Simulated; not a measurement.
**CH₇BSi₂: single points with varied inputs**

How do the results and run time of CH₇BSi₂ respond when the settings are drawn wide?

Computed with an electronic-structure code, Gaussian basis. Level: the settings change from run to run.

### 1 The molecule

The structure was relaxed beforehand with PBE0-D4 in a triple-zeta def2 set.

SMILES `[SiH3]C1B[SiH2]1`, 11 atoms, charge 0, spin multiplicity 1.

Atoms are counted from 1 here; the program's logs count them from 0.

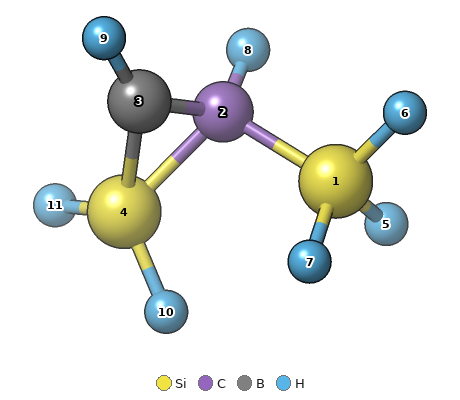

The geometry (silicon yellow, carbon purple, boron grey, hydrogen blue); atoms are numbered from 1 in the order of the file.

### 2 LC-wPBE/aug-pcseg-2

File in.yaml:

```yaml
crystal:
  periodic: [false, false, false]
  atoms:
    - {symbol: Si, position_ang: [-0.972019, 1.065501, -0.437867]}
    - {symbol: C, position_ang: [-0.413284, -0.528919, 0.367119]}
    - {symbol: B, position_ang: [0.661325, -0.458735, 1.425788]}
    - {symbol: Si, position_ang: [1.339647, -0.837890, -0.349358]}
    - {symbol: H, position_ang: [-1.499880, 0.800770, -1.801153]}
    - {symbol: H, position_ang: [-2.053930, 1.678001, 0.379743]}
    - {symbol: H, position_ang: [0.152072, 2.032595, -0.525058]}
    - {symbol: H, position_ang: [-1.303279, -1.151007, 0.489128]}
    - {symbol: H, position_ang: [0.738486, -0.584349, 2.603657]}
    - {symbol: H, position_ang: [1.673864, 0.143002, -1.406760]}
    - {symbol: H, position_ang: [1.742297, -2.216070, -0.724639]}
basis:
  gaussian: {orbitals: aug-pcseg-2}
hamiltonian: {xc: {name: LC-wPBE}}
output: {forces: true}
```

Launch:

```sh
dft run in.yaml --threads 2 --pin off --events-out ev --progress --plain --max-ram 4352MiB
```

The log of the run (excerpt; [...] marks lines left out):

```text
Functional definition: LC-wPBE
  name "LC-wPBE"
  cite "Vydrov & Scuseria, J. Chem. Phys. 125, 234109 (2006) doi:10.1063/1.2409292"
  cite "Heyd & Scuseria, J. Chem. Phys. 120, 7274 (2004) doi:10.1063/1.1668634"
  cite "Ernzerhof & Perdew, J. Chem. Phys. 109, 3313 (1998) doi:10.1063/1.476928"
  cite "Perdew, Burke & Ernzerhof, Phys. Rev. Lett. 77, 3865 (1996) doi:10.1103/PhysRevLett.77.3865"
  parent pbe
[...]
1495 factors; their error is unknown
848 factors; integrals over basis functions are off by at most 3.1e-5 eV
[...]
mean field -17575.92520275 eV, -645.9033378109 hartree, gradient 5.8e-5 eV, S^2 0.000000; 0 other end points of the search recorded, 0 dependent functions left out
[...]
reference -17575.92520276 eV, -645.9033378113 hartree; 23, 23 occupied and 330, 330 virtual orbitals, 1495 factors
Total energy: -17575.92520276 eV, -645.9033378113 hartree
Atom 0 at    -0.972019     1.065501    -0.437867 Å, force     0.023847    -0.081430     0.087865 eV/Å
Atom 1 at    -0.413284    -0.528919     0.367119 Å, force     0.051479     0.037492    -0.192929 eV/Å
Atom 2 at     0.661325    -0.458735     1.425788 Å, force     0.104167    -0.040059    -0.155083 eV/Å
Atom 3 at     1.339647    -0.837890    -0.349358 Å, force    -0.294595     0.033925     0.173205 eV/Å
Atom 4 at    -1.499880     0.800770    -1.801153 Å, force     0.031709     0.017773     0.078123 eV/Å
Atom 5 at    -2.053930     1.678001     0.379743 Å, force     0.063665    -0.033494    -0.059202 eV/Å
Atom 6 at     0.152072     2.032595    -0.525058 Å, force    -0.059720    -0.044531    -0.000121 eV/Å
Atom 7 at    -1.303279    -1.151007     0.489128 Å, force     0.116509     0.052129     0.006420 eV/Å
Atom 8 at     0.738486    -0.584349     2.603657 Å, force    -0.018778     0.020034    -0.054964 eV/Å
Atom 9 at     1.673864     0.143002    -1.406760 Å, force     0.004156    -0.057256     0.083665 eV/Å
Atom 10 at     1.742297    -2.216070    -0.724639 Å, force    -0.022440     0.095415     0.033021 eV/Å
Dipole moment:    -0.064477    -0.083833    -0.041709 e Å
```

It took 16 s on 2 threads of Arm Neoverse V1, shared host; peak memory 1.2 GiB.

Largest force 0.343 eV/Å, dipole 0.55 D.

### 3 CCSD/STO-3G

This run has charge +1, multiplicity 2, atoms shaken by 0.15 Å, 2 DIIS vectors.

File in.yaml:

```yaml
crystal:
  periodic: [false, false, false]
  atoms:
    - {symbol: Si, position_ang: [-0.931499, 1.196484, -0.645684]}
    - {symbol: C, position_ang: [-0.435006, -0.533000, 0.619799]}
    - {symbol: B, position_ang: [0.398038, -0.165430, 1.180383]}
    - {symbol: Si, position_ang: [1.295600, -0.638921, -0.523510]}
    - {symbol: H, position_ang: [-1.703271, 0.744363, -1.892726]}
    - {symbol: H, position_ang: [-2.164152, 1.778247, 0.474073]}
    - {symbol: H, position_ang: [0.154772, 2.080897, -0.564359]}
    - {symbol: H, position_ang: [-1.289977, -1.032268, 0.538432]}
    - {symbol: H, position_ang: [0.658189, -0.596953, 2.488489]}
    - {symbol: H, position_ang: [1.747613, -0.126354, -1.566773]}
    - {symbol: H, position_ang: [1.967337, -2.286983, -0.903362]}
basis:
  gaussian: {orbitals: STO-3G}
total_charge: 1
magnetization: {spin_polarized: true, initial_magnetization: 1}
hamiltonian: {xc: {name: HF}}
correlation: {method: ccsd, diis_vectors: 2}
```

Launched as before.

The log of the run (excerpt; [...] marks lines left out):

```text
Functional definition: HF
  name "HF"
  cite "Fock, Z. Phys. 61, 126 (1930) doi:10.1007/BF01340294"
  parent pbe
[...]
423 factors; integrals over basis functions are off by at most 7.2e-5 eV
[...]
mean field -17315.00633152 eV, -636.3147461506 hartree, gradient 2.0e-6 eV, S^2 0.850173; 0 other end points of the search recorded, 0 dependent functions left out
12 core orbitals not correlated: weight in the atoms' cores, before any rotation towards them, 0.999 or more for the frozen orbitals, at most 0.000 for the correlated occupied ones
reference -17315.00633152 eV, -636.3147461506 hartree; 11, 10 occupied and 12, 13 virtual orbitals, 423 factors
second order -5.10175605 eV of doubles, -0.00000000 eV of singles
cycle   1  -6.22542618 eV  change    -1.1e0 eV  update   1.0e-1
[...]
cycle  14  -7.03003307 eV  change    1.2e-5 eV  update   2.0e-5
Total energy: -17322.03636459 eV, -636.5730951008 hartree
```

Run time: 0.55 s. Hardware: 2 threads of Arm Neoverse V1, shared host.

⟨S²⟩ 0.850, T1 0.019. The spin excess of 0.10 shows a contaminated determinant.

### 4 B97M-V/6-31G

This run has finite nuclei, a point charge of 1.00 e beside it, high accuracy.

File in.yaml:

```yaml
crystal:
  periodic: [false, false, false]
  atoms:
    - {symbol: Si, position_ang: [-0.972019, 1.065501, -0.437867]}
    - {symbol: C, position_ang: [-0.413284, -0.528919, 0.367119]}
    - {symbol: B, position_ang: [0.661325, -0.458735, 1.425788]}
    - {symbol: Si, position_ang: [1.339647, -0.837890, -0.349358]}
    - {symbol: H, position_ang: [-1.499880, 0.800770, -1.801153]}
    - {symbol: H, position_ang: [-2.053930, 1.678001, 0.379743]}
    - {symbol: H, position_ang: [0.152072, 2.032595, -0.525058]}
    - {symbol: H, position_ang: [-1.303279, -1.151007, 0.489128]}
    - {symbol: H, position_ang: [0.738486, -0.584349, 2.603657]}
    - {symbol: H, position_ang: [1.673864, 0.143002, -1.406760]}
    - {symbol: H, position_ang: [1.742297, -2.216070, -0.724639]}
basis:
  gaussian: {orbitals: 6-31G, nuclear_model: gaussian, point_charges: [{charge: 1.00, position_ang: [6.445, -0.199, -0.230]}]}
hamiltonian: {xc: {name: B97M-V}}
accuracy: high
output: {forces: true}
```

Same command.

The log of the run (excerpt; [...] marks lines left out):

```text
Functional definition: B97M-V
  name "B97M-V"
  cite "Mardirossian & Head-Gordon, J. Chem. Phys. 142, 074111 (2015) doi:10.1063/1.4907719"
  cite "Becke, J. Chem. Phys. 107, 8554 (1997) doi:10.1063/1.475007"
  cite "Vydrov & Van Voorhis, J. Chem. Phys. 133, 244103 (2010) doi:10.1063/1.3521275"
  # Of w^i u^j: cxij and so on, Table III.
[...]
  gx(w, u) = cx00 + cx01*u + cx02*u^2 + (cx10 + cx11*u)*w
  gss(w, u) = css00 + css02*u^2 + css10*w + (css32*w^3 + css42*w^4)*u^2
  gos(w, u) = cos00 + cos01*u + cos03*u^3 + cos10*w + cos32*w^3*u^2
[...]
      + integral(e_c_pw_mod_opposite_spin*gos(b97_w_opposite, b97_u_opposite)) + vv10(b, c)
1543 factors; integrals over basis functions are off by at most 3.9e-9 eV
[...]
mean field -17574.12104556 eV, -645.8370362571 hartree, gradient 4.8e-8 eV, S^2 0.000000; 0 other end points of the search recorded, 0 dependent functions left out
[...]
Atom 1 at    -0.413284    -0.528919     0.367119 Å, force    -0.238715    -0.176838     0.513196 eV/Å
Atom 2 at     0.661325    -0.458735     1.425788 Å, force    -0.474650     0.020337     0.777829 eV/Å
Atom 3 at     1.339647    -0.837890    -0.349358 Å, force     0.692180    -0.541887    -0.534378 eV/Å
Atom 4 at    -1.499880     0.800770    -1.801153 Å, force    -0.030971    -0.055543    -0.224731 eV/Å
Atom 5 at    -2.053930     1.678001     0.379743 Å, force    -0.151757     0.107246     0.127111 eV/Å
Atom 6 at     0.152072     2.032595    -0.525058 Å, force     0.231100     0.153814    -0.003457 eV/Å
Atom 7 at    -1.303279    -1.151007     0.489128 Å, force     0.248366    -0.127485    -0.049264 eV/Å
Atom 8 at     0.738486    -0.584349     2.603657 Å, force     0.119541     0.043636    -0.040984 eV/Å
Atom 9 at     1.673864     0.143002    -1.406760 Å, force     0.118172     0.147055    -0.265186 eV/Å
Atom 10 at     1.742297    -2.216070    -0.724639 Å, force     0.186816    -0.275959    -0.119896 eV/Å
Dipole moment:    -0.391633    -0.013577     0.042495 e Å
```

It took 41 s on 2 threads of Arm Neoverse V1, shared host; peak memory 0.49 GiB.

Largest force 1.029 eV/Å, dipole 1.89 D.

### 5 B97/def2-SVPD

Options: high accuracy, the search for lower states set to light.

in.yaml: that of step 4 with these lines changed.

```diff
@@ -15,5 +15,6 @@
 basis:
-  gaussian: {orbitals: 6-31G, nuclear_model: gaussian, point_charges: [{charge: 1.00, position_ang: [6.445, -0.199, -0.230]}]}
-hamiltonian: {xc: {name: B97M-V}}
+  gaussian: {orbitals: def2-SVPD}
+hamiltonian: {xc: {name: B97}}
 accuracy: high
+scf: {lower_state_search: light}
 output: {forces: true}
```

Launched as before.

The log of the run (excerpt; [...] marks lines left out):

```text
Functional definition: B97
  name "B97"
  cite "Becke, J. Chem. Phys. 107, 8554 (1997) doi:10.1063/1.475007"
[...]
      + integral(e_c_pw_opposite_spin*poly(b97_u_opposite, cos0, cos1, cos2))
2875 factors; integrals over basis functions are off by at most 3.7e-9 eV
[...]
mean field -17571.93956193 eV, -645.7568682126 hartree, gradient 3.6e-8 eV, S^2 0.000000; 0 other end points of the search recorded, 0 dependent functions left out
[...]
reference -17571.93956558 eV, -645.7568683466 hartree; 23, 23 occupied and 121, 121 virtual orbitals, 2875 factors
Total energy: -17571.93956558 eV, -645.7568683466 hartree
Atom 0 at    -0.972019     1.065501    -0.437867 Å, force    -0.170537     0.259116    -0.091479 eV/Å
Atom 1 at    -0.413284    -0.528919     0.367119 Å, force    -0.073956    -0.010100     0.011153 eV/Å
Atom 2 at     0.661325    -0.458735     1.425788 Å, force     0.071413     0.062742     0.225856 eV/Å
Atom 3 at     1.339647    -0.837890    -0.349358 Å, force     0.394923    -0.159897    -0.265809 eV/Å
Atom 4 at    -1.499880     0.800770    -1.801153 Å, force    -0.043372    -0.016225    -0.114392 eV/Å
Atom 5 at    -2.053930     1.678001     0.379743 Å, force    -0.091838     0.060464     0.061120 eV/Å
Atom 6 at     0.152072     2.032595    -0.525058 Å, force     0.066729     0.090431    -0.005996 eV/Å
Atom 7 at    -1.303279    -1.151007     0.489128 Å, force    -0.252563    -0.206985     0.044131 eV/Å
Atom 8 at     0.738486    -0.584349     2.603657 Å, force     0.021219    -0.023267     0.239037 eV/Å
Atom 9 at     1.673864     0.143002    -1.406760 Å, force     0.041797     0.049343    -0.074396 eV/Å
Atom 10 at     1.742297    -2.216070    -0.724639 Å, force     0.036185    -0.105623    -0.029224 eV/Å
Dipole moment:    -0.078631    -0.074860    -0.040143 e Å
```

It took 41 s on 2 threads of Arm Neoverse V1, shared host; peak memory 0.9 GiB.

Largest force 0.502 eV/Å, dipole 0.56 D.

### 6 revPBE/6-31G*

Set apart from the defaults: charge +1, multiplicity 2, a grid of angular degree 11, D3(BJ) dispersion, high accuracy.

in.yaml: that of step 5 with these lines changed.

```diff
@@ -15,6 +15,7 @@
 basis:
-  gaussian: {orbitals: def2-SVPD}
-hamiltonian: {xc: {name: B97}}
+  gaussian: {orbitals: "6-31G*", final_grid: {core_spheres: 5, valence_spheres: 4, degree: 11}}
+total_charge: 1
+magnetization: {spin_polarized: true, initial_magnetization: 1}
+hamiltonian: {xc: {name: revPBE}, dispersion: d3bj}
 accuracy: high
-scf: {lower_state_search: light}
 output: {forces: true}
```

Same command.

The log of the run (excerpt; [...] marks lines left out):

```text
Functional definition: revPBE
  name "revPBE"
  cite "Zhang & Yang, Phys. Rev. Lett. 80, 890 (1998) doi:10.1103/PhysRevLett.80.890"
  cite "Perdew, Burke & Ernzerhof, Phys. Rev. Lett. 77, 3865 (1996) doi:10.1103/PhysRevLett.77.3865"
[...]
1940 factors; integrals over basis functions are off by at most 3.7e-9 eV
[...]
mean field -17567.09335759 eV, -645.5787734881 hartree, gradient 1.1e-8 eV, S^2 0.752994; 2 other end points of the search recorded, 0 dependent functions left out
[...]
reference -17567.09336119 eV, -645.5787736203 hartree; 23, 22 occupied and 59, 60 virtual orbitals, 1940 factors
Total energy: -17567.72028091 eV, -645.6018124948 hartree
Atom 0 at    -0.972019     1.065501    -0.437867 Å, force    -0.306844     1.343290    -0.878587 eV/Å
Atom 1 at    -0.413284    -0.528919     0.367119 Å, force     0.989487     0.761393     1.560315 eV/Å
Atom 2 at     0.661325    -0.458735     1.425788 Å, force    -2.831936     0.129909     1.356704 eV/Å
Atom 3 at     1.339647    -0.837890    -0.349358 Å, force     0.879666    -1.294285    -2.993308 eV/Å
Atom 4 at    -1.499880     0.800770    -1.801153 Å, force     0.019773    -0.185905    -0.130557 eV/Å
Atom 5 at    -2.053930     1.678001     0.379743 Å, force    -0.194779    -0.195314     0.344845 eV/Å
Atom 6 at     0.152072     2.032595    -0.525058 Å, force     0.205723     0.028168     0.073539 eV/Å
Atom 7 at    -1.303279    -1.151007     0.489128 Å, force     0.046134    -0.910297     0.078437 eV/Å
Atom 8 at     0.738486    -0.584349     2.603657 Å, force     0.730169     0.139198     0.179371 eV/Å
Atom 9 at     1.673864     0.143002    -1.406760 Å, force     0.292633     0.308641     0.212872 eV/Å
Atom 10 at     1.742297    -2.216070    -0.724639 Å, force     0.169975    -0.124798     0.196368 eV/Å
Dipole moment:     0.268588    -0.324257     0.221801 e Å
```

Run time: 4.3 s. Hardware: 2 threads of Arm Neoverse V1, shared host.

Largest force 3.378 eV/Å, ⟨S²⟩ 0.753.

### 7 wB97X/6-31G

Set apart from the defaults: the search for lower states set to full.

in.yaml: that of step 6 with these lines changed.

```diff
@@ -15,7 +15,4 @@
 basis:
-  gaussian: {orbitals: "6-31G*", final_grid: {core_spheres: 5, valence_spheres: 4, degree: 11}}
-total_charge: 1
-magnetization: {spin_polarized: true, initial_magnetization: 1}
-hamiltonian: {xc: {name: revPBE}, dispersion: d3bj}
-accuracy: high
-output: {forces: true}
+  gaussian: {orbitals: 6-31G}
+hamiltonian: {xc: {name: wB97X}}
+scf: {lower_state_search: full}
```

Same command.

The log of the run (excerpt; [...] marks lines left out):

```text
Functional definition: wB97X
  name "wB97X"
  cite "Chai & Head-Gordon, J. Chem. Phys. 128, 084106 (2008) doi:10.1063/1.2834918"
  cite "Becke, J. Chem. Phys. 107, 8554 (1997) doi:10.1063/1.475007"
[...]
  # The coefficients of nought are those of the uniform gas.
[...]
      + exact_x_lr(omega)
[...]
      + integral(e_c_pw_opposite_spin*poly(b97_u_opposite, 1, cos1, cos2, cos3, cos4))
757 factors; integrals over basis functions are off by at most 2.3e-4 eV
297 factors; integrals over basis functions are off by at most 3.5e-6 eV
[...]
mean field -17576.40983292 eV, -645.9211476413 hartree, gradient 2.7e-5 eV, S^2 0.000000; 0 other end points of the search recorded, 0 dependent functions left out
reference -17576.40980130 eV, -645.9211464794 hartree; 23, 23 occupied and 35, 35 virtual orbitals, 757 factors
Total energy: -17576.40980130 eV, -645.9211464794 hartree
```

Wall time 4.1 s (2 threads of Arm Neoverse V1, shared host).

### 8 MP2/pcseg-2

Set apart from the defaults: correlated electrons set to outside_noble_gas.

in.yaml: that of step 7 with these lines changed.

```diff
@@ -15,4 +15,4 @@
 basis:
-  gaussian: {orbitals: 6-31G}
-hamiltonian: {xc: {name: wB97X}}
-scf: {lower_state_search: full}
+  gaussian: {orbitals: pcseg-2}
+hamiltonian: {xc: {name: HF}}
+correlation: {method: mp2, electrons: outside_noble_gas}
```

The command is unchanged.

The log of the run:

```text
Functional definition: HF
  name "HF"
  cite "Fock, Z. Phys. 61, 126 (1930) doi:10.1007/BF01340294"
  parent pbe
  exchange = exact_x
  correlation = 0
1331 factors; integrals over basis functions are off by at most 1.3e-3 eV
mean field evaluation 1: about -17532.4203 eV, gradient 3.4e1 eV
mean field evaluation 2: about -17532.6655 eV, gradient 3.4e1 eV
mean field evaluation 4: about -17536.3645 eV, gradient 4.1e0 eV
mean field evaluation 8: about -17536.4416 eV, gradient 1.9e-1 eV
mean field -17536.44182706 eV, -644.4523505171 hartree, gradient 1.1e-6 eV, S^2 0.000000; 0 other end points of the search recorded, 0 dependent functions left out
12 core orbitals not correlated: weight in the atoms' cores, before any rotation towards them, 1.000 or more for the frozen orbitals, at most 0.000 for the correlated occupied ones
reference -17536.44182706 eV, -644.4523505171 hartree; 11, 11 occupied and 203, 203 virtual orbitals, 1331 factors
second order -13.84190284 eV of doubles, -0.00000000 eV of singles
Total energy: -17550.28372990 eV, -644.9610310641 hartree
```

It took 4.7 s on 2 threads of Arm Neoverse V1, shared host.

### 9 r2SCAN0/6-31++G**

Options: charge +1, multiplicity 2, D4 dispersion.

in.yaml: that of step 8 with these lines changed.

```diff
@@ -15,4 +15,5 @@
 basis:
-  gaussian: {orbitals: pcseg-2}
-hamiltonian: {xc: {name: HF}}
-correlation: {method: mp2, electrons: outside_noble_gas}
+  gaussian: {orbitals: "6-31++G**"}
+total_charge: 1
+magnetization: {spin_polarized: true, initial_magnetization: 1}
+hamiltonian: {xc: {name: r2SCAN0}, dispersion: d4}
```

Launched as before.

The log of the run (excerpt; [...] marks lines left out):

```text
Functional definition: r2SCAN0
  name "r2SCAN0"
  cite "Bursch, Neugebauer, Ehlert & Grimme, J. Chem. Phys. 156, 134105 (2022) doi:10.1063/5.0086040"
  cite "Furness, Kaplan, Ning, Perdew & Sun, J. Phys. Chem. Lett. 11, 8208 (2020) doi:10.1021/acs.jpclett.0c02405"
  cite "Furness, Kaplan, Ning, Perdew & Sun, J. Phys. Chem. Lett. 11, 9248 (2020) doi:10.1021/acs.jpclett.0c03077"
  parent r2scan
[...]
1298 factors; their error is unknown
[...]
mean field -17568.16348930 eV, -645.6181001029 hartree, gradient 5.7e-5 eV, S^2 0.757345; 2 other end points of the search recorded, 0 dependent functions left out
reference -17568.16351617 eV, -645.6181010903 hartree; 23, 22 occupied and 103, 104 virtual orbitals, 1298 factors
Total energy: -17568.22423876 eV, -645.6203326045 hartree
```

Run time: 16 s. Hardware: 2 threads of Arm Neoverse V1, shared host.

⟨S²⟩ 0.757.

### 10 BCCD(T)/aug-cc-pVDZ

in.yaml: that of step 9 with these lines changed.

```diff
@@ -15,5 +15,4 @@
 basis:
-  gaussian: {orbitals: "6-31++G**"}
-total_charge: 1
-magnetization: {spin_polarized: true, initial_magnetization: 1}
-hamiltonian: {xc: {name: r2SCAN0}, dispersion: d4}
+  gaussian: {orbitals: aug-cc-pVDZ}
+hamiltonian: {xc: {name: HF}}
+correlation: {method: bccd_t}
```

Launched as before.

The log of the run (excerpt; [...] marks lines left out):

```text
Functional definition: HF
  name "HF"
  cite "Fock, Z. Phys. 61, 126 (1930) doi:10.1007/BF01340294"
  parent pbe
[...]
1611 factors; integrals over basis functions are off by at most 6.4e-4 eV
[...]
mean field -17535.46303839 eV, -644.4163806972 hartree, gradient 1.6e-6 eV, S^2 0.000000; 0 other end points of the search recorded, 0 dependent functions left out
12 core orbitals not correlated: weight in the atoms' cores, before any rotation towards them, 1.000 or more for the frozen orbitals, at most 0.000 for the correlated occupied ones
reference -17535.46303839 eV, -644.4163806972 hartree; 11, 11 occupied and 140, 140 virtual orbitals, 1611 factors
second order -12.03103760 eV of doubles, -0.00000000 eV of singles
cycle   1  -13.18876630 eV  change    -1.2e0 eV  update   9.8e-2
[...]
cycle  11  -13.70085056 eV  change   -1.6e-5 eV  update   1.5e-5
perturbative correction -0.53849234 eV, -0.0197892284 hartree
Total energy: -17549.70238129 eV, -644.9396668969 hartree
```

Run time: 42 s. Hardware: 2 threads of Arm Neoverse V1, shared host; peak memory 1.9 GiB.

### 11 All runs side by side

```csv
level,charge,multiplicity,geometry,functions,energy (eV),time
LC-wPBE/aug-pcseg-2,0,1,relaxed,353,-17575.925,16 s
CCSD/STO-3G,1,2,shaken,35,-17322.036,0.55 s
B97M-V/6-31G,0,1,"relaxed, point charge",58,-17574.121,41 s
B97/def2-SVPD,0,1,relaxed,144,-17571.940,41 s
revPBE/6-31G*,1,2,relaxed,82,-17567.720,4.3 s
wB97X/6-31G,0,1,relaxed,58,-17576.410,4.1 s
MP2/pcseg-2,0,1,relaxed,226,-17550.284,4.7 s
r2SCAN0/6-31++G**,1,2,relaxed,126,-17568.224,16 s
BCCD(T)/aug-cc-pVDZ,0,1,relaxed,163,-17549.702,42 s
```

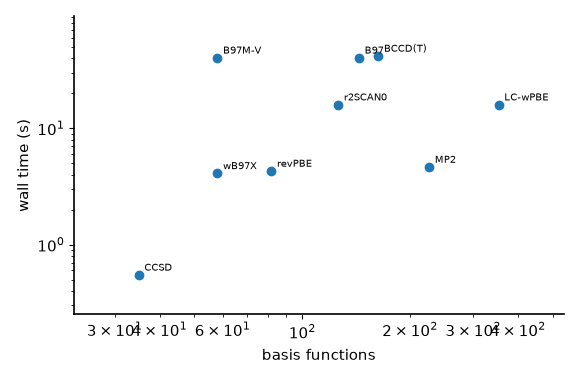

Wall time against the number of basis functions (shared host).

### 12 Results

| quantity | value |
| --- | --- |
| runs | 9 |
| quickest | CCSD/STO-3G, 0.55 s |
| slowest | BCCD(T)/aug-cc-pVDZ, 42 s |
| spread of total energies, same state and geometry | 26.7 eV |
| dipole, same state and geometry | 0.55 to 0.56 D |

What this shows: Run time spans a factor of 76, from CCSD/STO-3G to BCCD(T)/aug-cc-pVDZ. The jobs differ in tasks and options as well as level. The totals spread over 27 eV; they can't be compared across methods or bases. At the PBE0-D4/def2-TZVP geometry and in the same state, runs without warnings or point charges leave forces up to 0.50 eV/Å (B97/def2-SVPD).
